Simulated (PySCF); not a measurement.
## Run report: SiF4, single-point calculation

System: SiF4, SMILES F[Si](F)(F)F.
Method: SOGGA11-X/ANO-RCC-VDZ, RKS, sfX2C (PySCF 2.14.0).

Some settings of this run were made unusual or wrong on purpose. The geometry comes from this level: PBE0-D4/def2-TZVP.

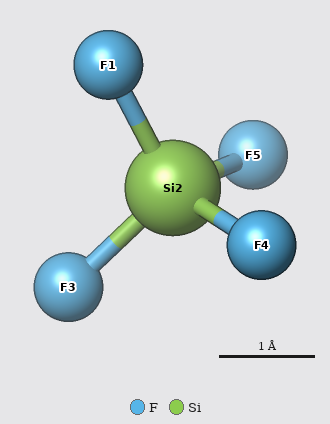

The structure (ball-and-stick view, seen at a tilt; atoms are numbered from 1 in the order of the input).

**The input (run.py)**
```python
from pyscf import gto, dft

molecule = gto.M(
    atom='''
F      0.270609    -1.496531     2.529323
Si     0.000000     0.000000     0.000000
F     -1.978732     2.162640     0.343458
F     -0.901834    -1.828896    -2.133576
F      2.609957     1.162786    -0.739204
''',
    charge=0,
    basis='ano-rcc-vdz',
    unit='bohr',
    verbose=4,
    max_memory=1860,
    spin=0,
)

mf = dft.RKS(molecule, xc='hyb_gga_x_sogga11_x,gga_c_sogga11_x')
mf = mf.x2c()
mf = mf.density_fit(auxbasis='sto-3g')
mf.kernel()

e_final = mf.e_tot
print('Final energy', e_final)
mf.analyze()
```

Launch command:
```bash
OMP_NUM_THREADS=1 python run.py
```

**Log**
```
PySCF version 2.14.0

[INPUT] num. atoms = 5
[INPUT] num. electrons = 50
[INPUT] charge = 0
[INPUT] spin (= nelec alpha-beta = 2S) = 0
[INPUT] symmetry False subgroup None
[INPUT] Mole.unit = bohr
[INPUT] Symbol           X                Y                Z      unit          X                Y                Z       unit  Magmom
[INPUT]  1 F      0.143200115870  -0.791930100635   1.338460090656 AA    0.270609000000  -1.496531000000   2.529323000000 Bohr   0.0
[INPUT]  2 Si     0.000000000000   0.000000000000   0.000000000000 AA    0.000000000000   0.000000000000   0.000000000000 Bohr   0.0
[INPUT]  3 F     -1.047099880918   1.144419803424   0.181750146508 AA   -1.978732000000   2.162640000000   0.343458000000 Bohr   0.0
[INPUT]  4 F     -0.477230000833  -0.967810084343  -1.129039796966 AA   -0.901834000000  -1.828896000000  -2.133576000000 Bohr   0.0
[INPUT]  5 F      1.381129765881   0.615319852377  -0.391169911021 AA    2.609957000000   1.162786000000  -0.739204000000 Bohr   0.0

nuclear repulsion = 271.610959185363
number of shells = 10
number of NR pGTOs = 217
number of NR cGTOs = 49
basis = ano-rcc-vdz
ecp = {}

******** <class 'pyscf.df.df_jk.DFsfX2C1eRKS'> ********
method = DFsfX2C1eRKS
initial guess = minao
damping factor = 0
level_shift factor = 0
DIIS = <class 'pyscf.scf.diis.CDIIS'>
diis_start_cycle = 1
diis_space = 8
diis_damp = 0
SCF conv_tol = 1e-09
SCF conv_tol_grad = None
SCF max_cycles = 50
direct_scf = False
XC library pyscf.dft.libxc version 7.0.0
    S. Lehtola, C. Steigemann, M. J.T. Oliveira, and M. A.L. Marques.,  SoftwareX 7, 1–5 (2018)
XC functionals = hyb_gga_x_sogga11_x,gga_c_sogga11_x
radial grids:
    Treutler-Ahlrichs [JCP 102, 346 (1995); DOI:10.1063/1.469408] (M4) radial grids

becke partition: Becke, JCP 88, 2547 (1988); DOI:10.1063/1.454033
pruning grids: <function nwchem_prune>
grids dens level: 3
symmetrized grids: False
atomic radii adjust function: <function treutler_atomic_radii_adjust>
small_rho_cutoff = 0

******** <class 'pyscf.x2c.sfx2c1e.SpinFreeX2CHelper'> ********
approx = 1e
xuncontract = 1
Set gradient conv threshold to 3.16228e-05
Initial guess from minao.
tot grids = 76232
******** <class 'pyscf.df.df.DF'> ********
auxbasis = sto-3g
init E= -692.080301210472
  HOMO = -0.459728521807952  LUMO = 0.0166061979833296  gap/eV = 12.96173
cycle= 1 E= -691.247114438367  delta_E= 0.833  |g|= 0.421  |ddm|= 3.04
  HOMO = -0.5047706221356  LUMO = -0.00975645861134078  gap/eV = 13.47002
cycle= 2 E= -691.281897884253  delta_E= -0.0348  |g|= 0.323  |ddm|= 0.942
  HOMO = -0.536946076046643  LUMO = -0.00514158221188765  gap/eV = 14.47114
cycle= 3 E= -691.302104021108  delta_E= -0.0202  |g|= 0.0512  |ddm|= 0.303
  HOMO = -0.522671003301999  LUMO = 0.00841124558687234  gap/eV = 14.45148
cycle= 4 E= -691.302565152838  delta_E= -0.000461  |g|= 0.00483  |ddm|= 0.0438
  HOMO = -0.52244748163078  LUMO = 0.00987057625761745  gap/eV = 14.48511
cycle= 5 E= -691.302579872186  delta_E= -1.47e-05  |g|= 0.000802  |ddm|= 0.013
  HOMO = -0.522379314801432  LUMO = 0.0100422564268277  gap/eV = 14.48793
cycle= 6 E= -691.302580193762  delta_E= -3.22e-07  |g|= 5.47e-05  |ddm|= 0.00188
  HOMO = -0.522377481164463  LUMO = 0.0100493811465641  gap/eV = 14.48807
cycle= 7 E= -691.302580195259  delta_E= -1.5e-09  |g|= 7.77e-06  |ddm|= 0.000111
  HOMO = -0.522378358152124  LUMO = 0.0100488210014196  gap/eV = 14.48808
cycle= 8 E= -691.302580195266  delta_E= -7.5e-12  |g|= 6.38e-06  |ddm|= 1.14e-05
  HOMO = -0.522378274124559  LUMO = 0.0100486741781793  gap/eV = 14.48808
```

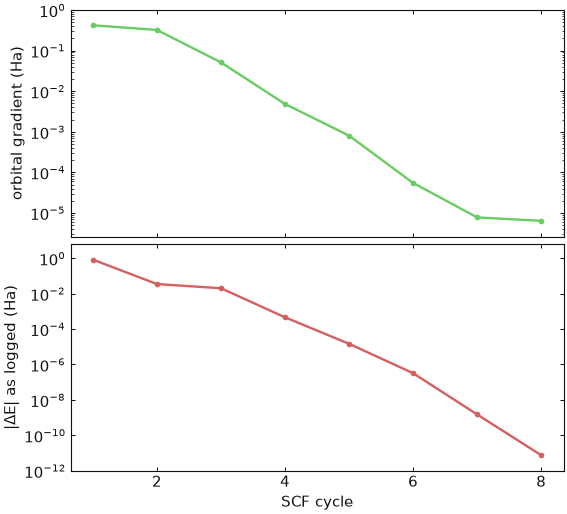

Convergence of the self-consistent field: orbital gradient and size of the energy change against the SCF cycle. The residual falls at every step.

```
Extra cycle  E= -691.302580195265  delta_E= 1.14e-12  |g|= 7.02e-06  |ddm|= 1.09e-05
converged SCF energy = -691.302580195265
Final energy -691.3025801952649
**** SCF Summaries ****
Total Energy =                        -691.302580195264909
Nuclear Repulsion Energy =             271.610959185363242
One-electron Energy =                -1493.405336200057718
Two-electron Energy =                  530.491796819429510
Two-electron Coulomb Energy =          589.630395111636403
DFT Exchange-Correlation Energy =      -59.138598292206908
HOMO-LUMO gap [eV] =                    14.488075217716403
**** MO energy ****
MO #1   energy= -67.8738962678935  occ= 2
MO #2   energy= -25.9799703451031  occ= 2
MO #3   energy= -25.9799310593172  occ= 2
MO #4   energy= -25.9799263526915  occ= 2
MO #5   energy= -25.9799227641327  occ= 2
MO #6   energy= -5.90296230894478  occ= 2
MO #7   energy= -3.88708321344213  occ= 2
MO #8   energy= -3.88708310836869  occ= 2
MO #9   energy= -3.88708259921522  occ= 2
MO #10  energy= -1.52870022757404  occ= 2
MO #11  energy= -1.48972642021029  occ= 2
MO #12  energy= -1.4897247021785   occ= 2
MO #13  energy= -1.48972446748907  occ= 2
MO #14  energy= -0.730597823285557 occ= 2
MO #15  energy= -0.636636974264392 occ= 2
MO #16  energy= -0.636635934390725 occ= 2
MO #17  energy= -0.636635770609944 occ= 2
MO #18  energy= -0.561289053121137 occ= 2
MO #19  energy= -0.561287152043882 occ= 2
MO #20  energy= -0.538640716058903 occ= 2
MO #21  energy= -0.538640508500723 occ= 2
MO #22  energy= -0.538640314309107 occ= 2
MO #23  energy= -0.522380437380508 occ= 2
MO #24  energy= -0.522379288661902 occ= 2
MO #25  energy= -0.522378274124559 occ= 2
MO #26  energy= 0.0100486741781793 occ= 0
MO #27  energy= 0.115943350509555  occ= 0
MO #28  energy= 0.115951818698395  occ= 0
MO #29  energy= 0.115958661642002  occ= 0
MO #30  energy= 0.260137364390425  occ= 0
MO #31  energy= 0.366746031057841  occ= 0
MO #32  energy= 0.366753017069667  occ= 0
MO #33  energy= 0.366763556660634  occ= 0
MO #34  energy= 0.566155060855167  occ= 0
MO #35  energy= 0.566163065577008  occ= 0
MO #36  energy= 0.646154487067576  occ= 0
MO #37  energy= 0.646157158469317  occ= 0
MO #38  energy= 0.646159402781418  occ= 0
MO #39  energy= 0.736700629203543  occ= 0
MO #40  energy= 0.906942992582621  occ= 0
MO #41  energy= 0.906946603694485  occ= 0
MO #42  energy= 0.906951823307804  occ= 0
MO #43  energy= 1.13848774632562   occ= 0
MO #44  energy= 1.13849714781738   occ= 0
MO #45  energy= 1.13850042674998   occ= 0
MO #46  energy= 1.99607924992662   occ= 0
MO #47  energy= 1.9960816984337    occ= 0
MO #48  energy= 1.996085707896     occ= 0
MO #49  energy= 2.19476111786875   occ= 0
 ** Mulliken pop on meta-lowdin orthogonal AOs  **
 ** Mulliken pop  **
pop of  0 F 1s            1.99982
pop of  0 F 2s            1.85624
pop of  0 F 3s            0.00374
pop of  0 F 2px           1.91676
pop of  0 F 2py           1.86359
pop of  0 F 2pz           1.76153
pop of  0 F 3px           0.00976
pop of  0 F 3py           0.00802
pop of  0 F 3pz           0.00469
pop of  1 Si 1s           2.00000
pop of  1 Si 2s           1.99976
pop of  1 Si 3s           0.68757
pop of  1 Si 4s           0.02515
pop of  1 Si 2px          1.99970
pop of  1 Si 2py          1.99970
pop of  1 Si 2pz          1.99970
pop of  1 Si 3px          0.50279
pop of  1 Si 3py          0.50279
pop of  1 Si 3pz          0.50278
pop of  1 Si 4px          0.02779
pop of  1 Si 4py          0.02779
pop of  1 Si 4pz          0.02779
pop of  2 F 1s            1.99982
pop of  2 F 2s            1.85625
pop of  2 F 3s            0.00374
pop of  2 F 2px           1.82246
pop of  2 F 2py           1.80377
pop of  2 F 2pz           1.91567
pop of  2 F 3px           0.00668
pop of  2 F 3py           0.00607
pop of  2 F 3pz           0.00972
pop of  3 F 1s            1.99982
pop of  3 F 2s            1.85624
pop of  3 F 3s            0.00374
pop of  3 F 2px           1.89860
pop of  3 F 2py           1.83646
pop of  3 F 2pz           1.80683
pop of  3 F 3px           0.00917
pop of  3 F 3py           0.00714
pop of  3 F 3pz           0.00617
pop of  4 F 1s            1.99982
pop of  4 F 2s            1.85625
pop of  4 F 3s            0.00374
pop of  4 F 2px           1.75137
pop of  4 F 2py           1.88538
pop of  4 F 2pz           1.90515
pop of  4 F 3px           0.00436
pop of  4 F 3py           0.00873
pop of  4 F 3pz           0.00938
 ** Mulliken atomic charges  **
charge of    0F =     -0.42417
charge of    1Si =      1.69669
charge of    2F =     -0.42417
charge of    3F =     -0.42417
charge of    4F =     -0.42417
Dipole moment(X, Y, Z, Debye):  0.00001, -0.00002,  0.00003
```

**Outcome**

```tsv
quantity	value
outcome	converged
total energy	−691.302580 hartree
basis functions	49
HOMO	−14.21 eV
LUMO	0.27 eV
dipole moment	0.00 D
hardware	1 thread of Intel Xeon @ 2.50GHz (Skylake/Cascade Lake), 189 GiB of memory available, shared host
wall time	8.7 s
peak memory	0.27 GiB
```

Some settings of this run were drawn to be unusual or wrong (tied set to false; fitting set to sto-3g (from none)). It converged; results that depend on the unusual settings are not reference values.
